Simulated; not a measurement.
CaHBr (layers cut from the bulk crystal), computed twice by G0W0.

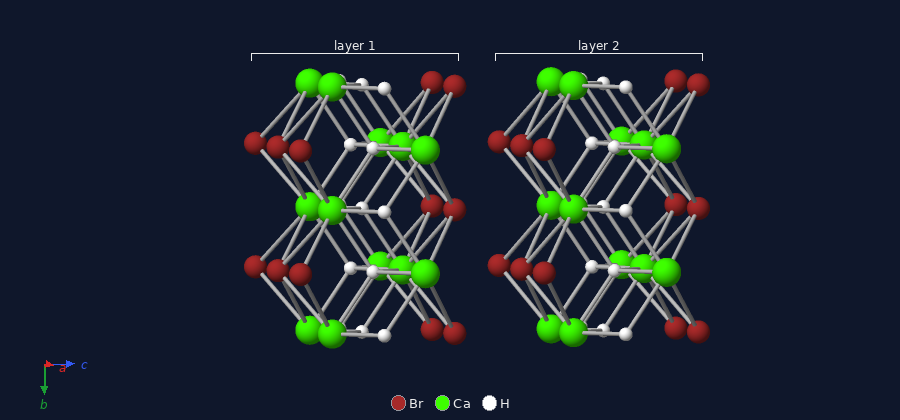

The structure (bromine red, calcium green, hydrogen white). 2×2×1 cells are drawn. Some periodic images of atoms are drawn too.

The cell holds 12 atoms: 4 Br, 4 Ca and 4 H. Its edges and angles: a = 3.758 Å, b = 3.758 Å, c = 48.500 Å, α = 90.0°, β = 90.0°, γ = 90.0°. It derives from CaHBr. Regions: layer 1, 6 atoms (2 Br, 2 Ca and 2 H); layer 2, 6 atoms (2 Br, 2 Ca and 2 H). Vacuum lies along c.

```xyz
12
Lattice="3.7578 0.0000 0.0000 0.0000 3.7578 0.0000 0.0000 0.0000 48.5000" Properties=species:S:1:pos:R:3
Br    0.0000    1.8789   17.9248
Ca    1.8789    0.0000   19.2551
H     1.8789    1.8789   20.5185
H     0.0000    0.0000   20.5185
Ca    0.0000    1.8789   21.7852
Br    1.8789    0.0000   23.0401
Br    0.0000    1.8789   25.4599
Ca    1.8789    0.0000   26.7148
H     1.8789    1.8789   27.9815
H     0.0000    0.0000   27.9815
Ca    0.0000    1.8789   29.2449
Br    1.8789    0.0000   30.5752
```

The structure was relaxed with PBEsol-D3(BJ). The runs that relaxed it are not among those shown.

The first (start PBEsol, 6×6×1 mesh, 814 empty bands, screening to 65 eV, PAW set soft_1 files; 1 × NVIDIA H100 80GB HBM3 (shared by 6 runs) with 2 threads of AMD EPYC 7R13 (Zen 3), shared host) gave, on its mesh: starting gap 3.91 eV, G0W0 gap 6.59 eV, mean of 1 + 4πα/V (set by the cell height) 1.71, 75 s.

**Question.** The second changes empty bands from 814 to 335 and screening cutoff (eV) from 65.0 to 36. What does it give?

It gave: starting gap 3.91 eV, G0W0 gap 6.51 eV, mean of 1 + 4πα/V (set by the cell height) 1.73, 40 s. The G0W0 gap moves by −0.08 eV, +0.00 eV from the start and −0.08 eV from the correction.

Limits: not at the basis limit; coarse mesh for a sheet; no spin-orbit coupling.

[Paths, hosts, dates, memory and timing lines, banners, echoed tables and standing remarks are left out of the program output.]

[Logs are printed without paths, hosts, clocks, repeated set-up lines and the standing remarks that a program may print on its own settings, such as how far it seeks lower states.]

[Runs of the session that timed out or met a known fault of the program may be left out.]

[Cells called generated may have been cut or substituted from an entry of the Crystallography Open Database or the Materials Project.]

[Hosts, paths, dates, database ids (printed as entryN), source tags and the programs' standing remarks are cut or masked in the printed files.]
